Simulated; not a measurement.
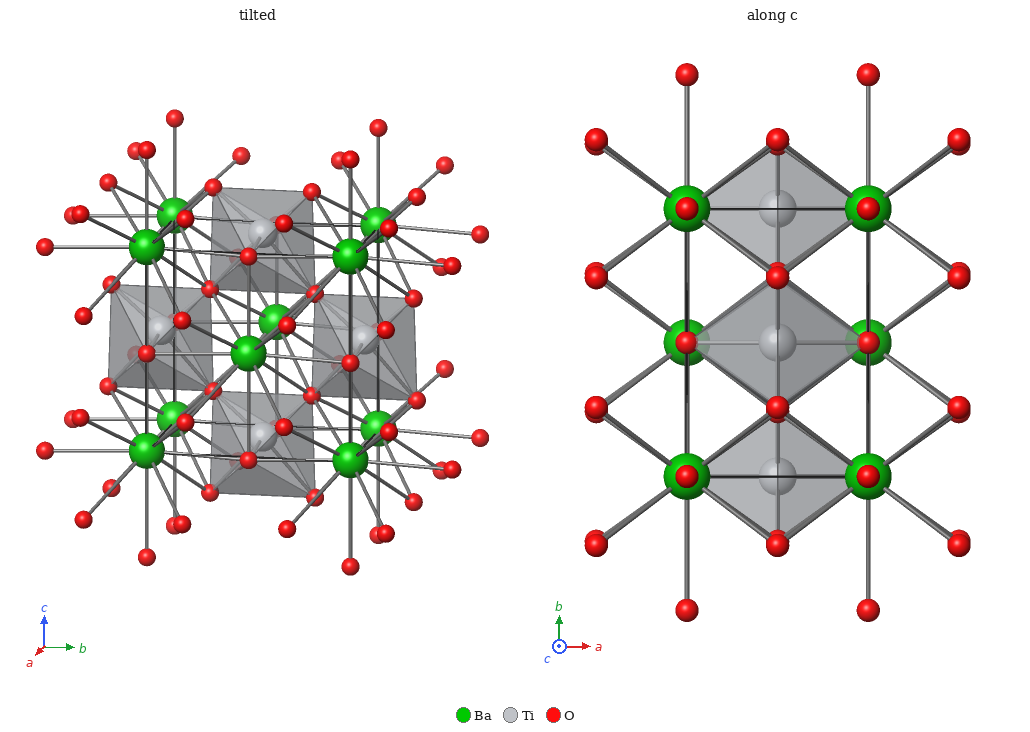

An orthographic polyhedral view of the structure, slightly off an axis and along the c axis. One conventional unit cell is framed, with atoms on its boundary repeated. Some atoms of the next cells are drawn as well.

BaTiO3, space group Amm2 (No. 38), a = 3.93 Å, b = 5.80 Å, c = 5.84 Å, α = 90.00°, β = 90.00°, γ = 90.00°.

Setup: DFT PBE+U, scalar-relativistic, plane waves, PAW; a kinetic-energy cutoff of 420 eV, k-grid 6×4×4, Gaussian smearing of 0.02 eV, U_eff = 4.00 eV on Ti d, no spin polarisation.

> What does the calculation say: metal or gapped?

A semiconductor at this level, with a gap of 2.64 eV on the k-mesh (the true edges may lie between mesh points, so the gap can be somewhat smaller).

The structure was taken from a structure listed in the Materials Project. It was relaxed with the program, DFT PBE+U, scalar-relativistic, plane waves, PAW under a constraint or pressure on the cell, so some stress remains.

The PBE+U cell relaxation behind this (10 atoms in its input) took 4.5 min of wall time on one thread of Arm Neoverse V2, with a peak memory of 0.59 GiB. The host was shared, and the program was a development build.
